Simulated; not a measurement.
# Vibrational spectrum of crystalline LuBi

LuBi, cubic, space group Fm3̄m (No. 225), with a = 6.041 Å. The plot shows phonons computed with PBEsol+D3(BJ) from force constants that density-functional perturbation theory gave on 4 × 4 × 4 wavevectors (a plane-wave cutoff of 420 eV and 16 × 16 × 16 k-points), at the computed lattice constants. The density of states beside it is slightly smoothed.

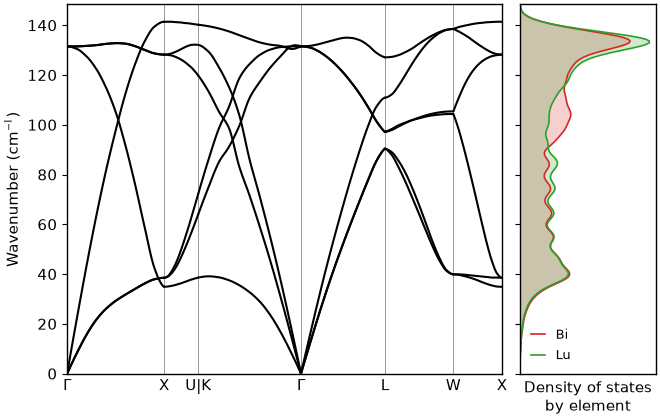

The primitive cell holds two atoms, which makes six branches: three acoustic ones and three optical ones. Half of the modes lie below 102 cm⁻¹, and the density of states is highest near 134 cm⁻¹. The slopes of the acoustic branches next to Γ give speeds of sound towards X of 1.5 km/s for the two transverse waves and 4.0 km/s for the longitudinal one. Along Γ–L, for example, the two lowest branches coincide: they are the transverse acoustic pair, which reaches 90.4 cm⁻¹ at L. The zero-point energy comes to 17.6 meV per atom.

The structure is taken as given: this run doesn't tell whether it is the form that the compound takes at room conditions.

The run (DFPT phonons, PBEsol+D3(BJ), LuBi, 2 atoms, k-mesh 16×16×16, cutoff 420 eV, q-mesh 4×4×4) took 16 min on 8 threads of Arm Neoverse V2, shared host.
